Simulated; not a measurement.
BeSe: field-gradient calculation

- system: BeSe (I-4m2, 2 atoms in the cell)
- method: DFT, LDA, PAW with the program's default frozen-core files, scalar-relativistic, no spin polarisation

The structure derives from an entry of the Crystallography Open Database. It belongs to a series of runs on one base structure; here: zz strain of +1 %, PAW files.

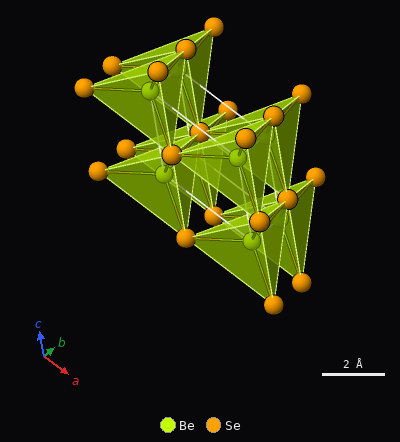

The structure as given in the input (polyhedral view of the reduced cell, seen slightly off an axis; polyhedra are completed across the faces of the cell).

### Input file
```yaml
crystal:
  lattice:
    - [0.0, 2.535, 2.56035]
    - [2.535, 0.0, 2.56035]
    - [2.535, 2.535, 0.0]
  atoms:
    - { symbol: Be, position: [0.0, 0.0, 0.0] }
    - { symbol: Se, position: [0.75, 0.75, 0.75] }
kpoints:
  mp_grid: { grid: [10, 10, 10] }
scf:
  occupations: { method: fermi_dirac, width: 0.02 }
hamiltonian:
  xc: lda
  pseudopotentials: { kind: paw }
output:
  forces: true
  stress: true
  eigenvalues: true
  efg: { contact_densities: true }
  write_density: true
  write_potential: true
  elf: true
  volumetric_format: npy
```

Launched with:
```bash
dft run input.yaml --threads 1 --pin off --max-ram 3072MiB --backend cpu --events-out ev --progress --plain --runs-dir out
```

### The program's output
```
Engine: dft, x86_64-unknown-linux-gnu
Pseudopotentials: kind: paw
Pseudopotential: Be, paw, valence charge 2, recommended cutoff 420 eV (normal), Be.paw
Pseudopotential: Se, paw, valence charge 16, recommended cutoff 420 eV (normal), Se.paw
Functional definition: SPW92
  exchange = slater_x
  correlation = pw_c
Crystal: 2 atoms, lattice volume = 32.907 Å³
Basis set: ecut = 420 eV, 625 PW (Γ)
Bands: 13, of which v1, the nominal top of the filled ones, is band 9 counted from 1 (8 counted from 0)
Symmetry: 8 space group operations
Space group: I-4m2 (ITA 119), of the structure as read, at distance tolerance 3.2e-5 Å
k-points: 102 of 1000 (time reversal used)
Non-local potential: Be, projectors of the file, l = 0: 2, l = 1: 2, l = 2: 1
Non-local potential: Se, projectors of the file, l = 0: 2, l = 1: 2, l = 2: 3, l = 3: 1
PAW form: soft (Blöchl's): semilocal exchange-correlation on the pseudo side does not see the compensation charge
PAW frozen core: Be, regenerated for the run's functional, and the local potential with it (the file was generated under x = pbe(κ = 0.804, μ = 0.2195149727645171), c = pbe(β = 0.06672455060314922))
PAW frozen core: Se, regenerated for the run's functional, and the local potential with it (the file was generated under x = pbe(κ = 0.804, μ = 0.2195149727645171), c = pbe(β = 0.06672455060314922))
PAW one-centre angular grid: Be, 110 points (default); XC on 64 Gauss nodes
PAW one-centre angular grid: Se, 590 points (default); XC on 64 Gauss nodes
Initial density: superposition of atomic densities (neutral atoms: chi_scale 0, normalization atom), corrected by the library's trained network
Initial wavefunctions: pseudopotential atomic-orbital guess
Functional: x = slater, c = lda
SCF iter   1: F=—  HF=-5473.136965 eV  |F-HF|=—  |Δ(HF+E_count)|=         —  Δρ=4.63e-3  dr2=3.90e-3  ethr=1.77e-3  ⟨swp⟩=6.0  Hψ=8184  notcnv=0
preconditioner: auto → none  [insulator: Δε(μ)=2.388 eV  Ē_g=12.286 eV  σ=0.020 eV  W_gap=1.00  n_scr=10 (ndim 8)  ℏωp=18.3 eV  f_vac=0.009  D(μ)=0.00/eV (n_scr^D=0)  ε∞_Penn≈3.2]
SCF iter   2: F=—  HF=-5473.135914 eV  |F-HF|=—  |Δ(HF+E_count)|=   1.05e-3  Δρ=1.76e-3  dr2=4.69e-4  ethr=2.16e-5  ⟨swp⟩=2.1  Hψ=2615  notcnv=0
SCF iter   3: F=—  HF=-5473.135831 eV  |F-HF|=—  |Δ(HF+E_count)|=   8.35e-5  Δρ=7.66e-4  dr2=8.78e-5  ethr=2.61e-6  ⟨swp⟩=2.0  Hψ=2629  notcnv=0
SCF iter   4: F=—  HF=-5473.135812 eV  |F-HF|=—  |Δ(HF+E_count)|=   1.91e-5  Δρ=1.49e-4  dr2=3.12e-6  ethr=4.88e-7  ⟨swp⟩=2.6  Hψ=2296  notcnv=0
iter 5 did not close the SCF: its close was put off for the readings that it lacked (scf_convergence_deferred on its scf_iter line)
SCF iter   5: F=-5473.135812 eV  HF=-5473.135812 eV  |F-HF|=7.57e-9  |Δ(HF+E_count)|=   5.21e-8  Δρ=6.81e-6  dr2=1.36e-8  ethr=1.73e-8  ⟨swp⟩=1.0  Hψ=1326  notcnv=0
SCF iter   6: F=-5473.135812 eV  HF=-5473.135812 eV  |F-HF|=1.02e-10  |Δ(HF+E_count)|=  6.66e-10  Δρ=1.33e-6  dr2=2.68e-10  ethr=7.55e-11  ⟨swp⟩=4.5  Hψ=6749  notcnv=0
SCF 1 converged in 6 iterations: F = -5473.135812 eV  dr2 = 2.68e-10
  greatest PAW one-centre occupation: 1.000 electrons in one spin orbital (limit 2), on the Se atom at site 1 (counted from 0), in its partial waves of l = 2
SCF converged after 6 iterations
Free energy (F): -5473.135812 eV
Harris-Foulkes:  -5473.135812 eV  (|F-HF|=1.02e-10)
Internal energy: -5473.135812 eV  (E = F + TS)
E sigma→0 (E₀):  -5473.135812 eV
Fermi energy:    8.376592 eV
--- Per-component energies (eV) ---
  E_band       = -383.172343
  E_kinetic    = 140.964976
  E_local      = -2499.988044  (includes V_loc(G=0)·N_el)
  E_nonlocal   = -585.182639
  E_hartree    = 1234.099638
  E_xc         = -123.895447
  E_vxc        = -120.274965  (∫ρ·V_xc dr)
  E_paw        = -1881.508123  (= ΣΔE_a)
  E_vpaw       = 213.109880  (= ΣTr[D̂ρ^β])
  E_aug_tail   = -0.000583  (compensation charges beyond the density's cutoff)
  E_ewald      = -1759.873240
  E_core_change = 2.247649  (= ΣΔE_core)
  E_smearing   = -0.000000  (= −TS)
  E_closure    = 0.000000  (closes the sum)
  Σ components = -5473.135812   (vs F -5473.135812, Δ=0.00e0)
--- Forces (eV/Å), atoms counted from 1 ---
  atom   1  Be    -0.00000000    -0.00000000     0.00000000
  atom   2  Se    -0.00000000     0.00000000     0.00000000
  max |Σ_I F_I| component: 2.22e-16 eV/Å
--- Stress (GPa, compression-positive) ---
        0.010496       0.000000       0.000000
        0.000000       0.010496       0.000000
        0.000000       0.000000      -0.814760
  P = ⅓ Tr σ = -0.2646 GPa (-2.646 kbar)
--- PAW observables at the nuclei: V_zz in 10²¹ V/m², potentials from the cell's mean, atoms counted from 1 ---
  atom   1  Be V_zz =    -0.009125   η = 0.0000   by run symmetry: allowed
            electrostatic potential = -242.164014 V   contact ρ = 232.275342 e/Å³
  atom   2  Se V_zz =    +0.430940   η = 0.0000   by run symmetry: allowed
            electrostatic potential = -4709.587130 V   contact ρ = 261610.210818 e/Å³
--- Band table (eV; the first three rows and the last of 102) ---
  k-point 0: bands = ["-39.7316", "-39.7316", "-39.7303", "-39.7248", "-39.7231", "-6.8843", "7.1364", "7.1931", "7.1931", "11.5843", "12.1207", "12.1207", "12.1406"]
  k-point 1: bands = ["-39.7315", "-39.7315", "-39.7302", "-39.7248", "-39.7231", "-6.7812", "6.2178", "7.0024", "7.0469", "11.7211", "12.3673", "12.3786", "12.9717"]
  k-point 2: bands = ["-39.7314", "-39.7313", "-39.7300", "-39.7247", "-39.7230", "-6.4884", "4.4886", "6.6603", "6.7213", "11.6912", "12.8630", "12.8685", "14.7539"]
  k-point 101: bands = ["-39.7306", "-39.7297", "-39.7297", "-39.7253", "-39.7223", "-5.0154", "1.8959", "4.4409", "4.4409", "9.6314", "11.3865", "19.0151", "19.0151"]
```

### File rho_z.tsv
```
# z_ang	rho[e/angstrom^3]
# format = dft-planar-average/11
# lattice	0.000000000	2.535000000	2.560350000
# lattice	2.535000000	0.000000000	2.560350000
# lattice	2.535000000	2.535000000	0.000000000
# sites	2
# site	4	0.000000000	0.000000000	0.000000000
# site	34	3.802500000	3.802500000	3.840525000
0.000000	3.031734e-1
0.149376	2.398812e-1
0.298753	1.938080e-1
0.448129	1.589590e-1
0.597505	1.347089e-1
0.746882	1.194536e-1
0.896258	1.118875e-1
1.045634	1.120834e-1
1.195010	1.196296e-1
1.344387	1.352354e-1
1.493763	1.596751e-1
1.643139	1.931578e-1
1.792516	2.426977e-1
1.941892	3.291987e-1
2.091268	4.906016e-1
2.240645	7.749957e-1
2.390021	1.189249e0
2.539397	1.609620e0
2.688774	1.803063e0
2.838150	1.641161e0
2.987526	1.246787e0
3.136902	8.486574e-1
3.286279	5.687172e-1
3.435655	4.015958e-1
```

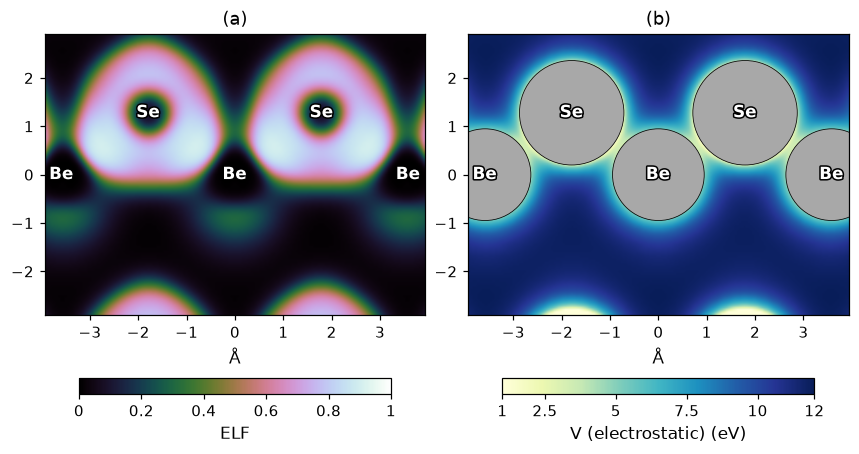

(a) electron localisation function; (b) electrostatic potential (local pseudopotential plus Hartree) felt by an electron on the (100) plane of the conventional cell. Grey discs, where drawn, cover atomic cores. Atoms in the plane: Be and Se. Be–Se (2.20 Å): the ELF peaks at about 0.90 between the atoms (a shared but strongly polarised pair). Outside the cores the potential energy rises away from the atoms and is highest about 2.2 Å from the nearest atoms; outside the discs it spans about 10 eV, and its zero is arbitrary. The fields are those of the smooth PAW valence density.

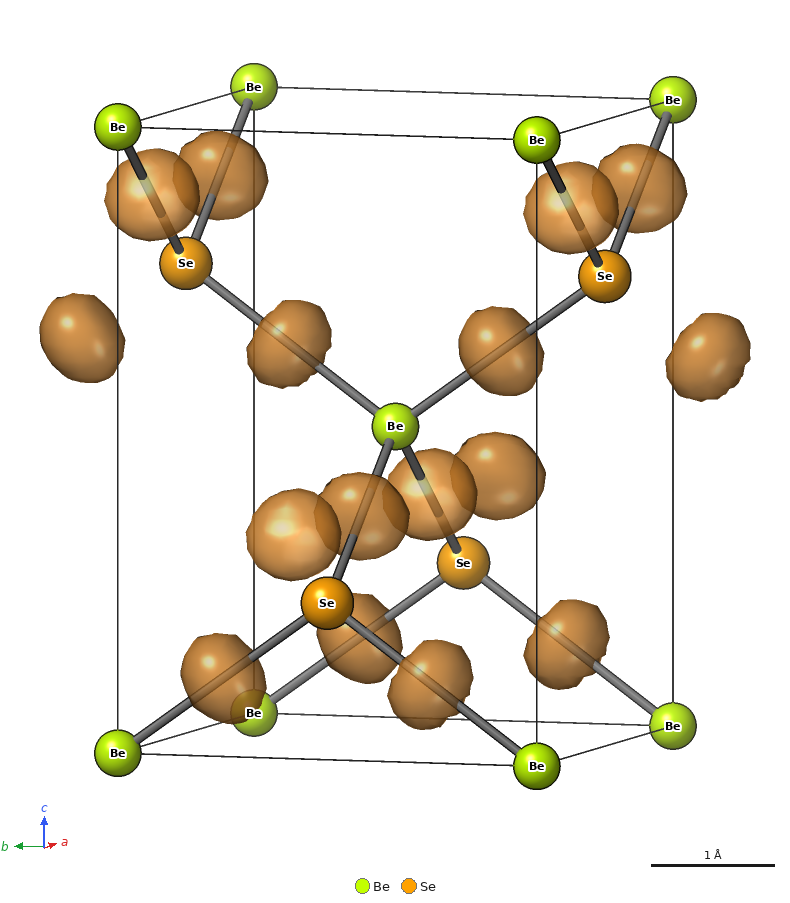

Isosurface of the ELF at 0.85 (orange), seen at an oblique angle. Only the valence region is drawn (cores and ρ < 0.01 e/Å³ removed). Sticks mark near contacts. The outline is the cell set on symmetry axes. Values along the shortest contacts: Be–Se (2.20 Å): the ELF peaks at about 0.90 between the atoms (a shared but strongly polarised pair).

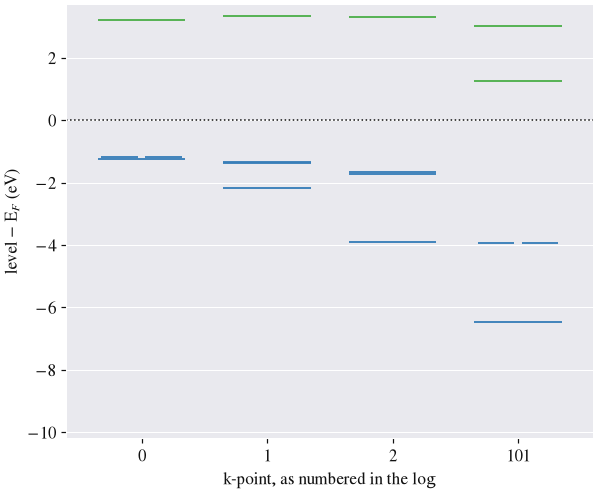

Kohn–Sham levels near the Fermi level (dotted) at the few k-points that the log prints; levels within 0.02 eV of each other stand side by side. Among these points the highest filled and lowest empty levels are 2.44 eV apart; the gap on the full mesh, 2.37 eV, has an edge at a point that isn't printed.

### Key numbers

| quantity | value |
| --- | --- |
| outcome | converged |
| space group (tolerance 0.01 Å) | I-4m2 (119) |
| electrons treated | 18 |
| free energy | −5473.1358 eV |
| Fermi energy | 8.377 eV |
| gap on the k-point mesh | 2.37 eV |
| pressure | −0.26 GPa |
| field gradient V_zz (10²¹ V/m²) | Be −0.0091, Se 0.43 |
| largest force (length of the vector) | under 0.001 eV/Å |
| hardware | 1 thread of Intel Xeon (Sapphire Rapids), 64 GiB of memory available, shared host |
| wall time | 4.4 s |
| peak memory | 0.43 GiB |
